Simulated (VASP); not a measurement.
# Zone-centre vibrations of CuI

CuI, cubic, space group F4̄3m (No. 216); a = 5.938 Å. The modes were computed with PBEsol in VASP (10 × 10 × 10 k-points), at the computed lattice constants. Each line is drawn with a width of 4 cm⁻¹, chosen for the plot; the lines are those of transverse modes, and the longitudinal ones of polar modes lie higher.

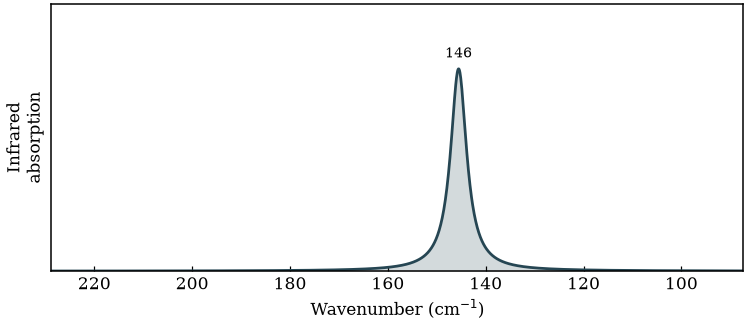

With two atoms in the primitive cell there are 3 optical modes. The two transverse ones lie at 145.5 cm⁻¹; the longitudinal one is lifted by its electric field.

The run (VASP, DFPT phonons and dielectric response, PBEsol, CuI, 2 atoms, k-mesh 10×10×10, cutoff 450 eV) took 2.2 min on 4 MPI ranks of Intel Xeon 6975P-C (Granite Rapids), shared host.
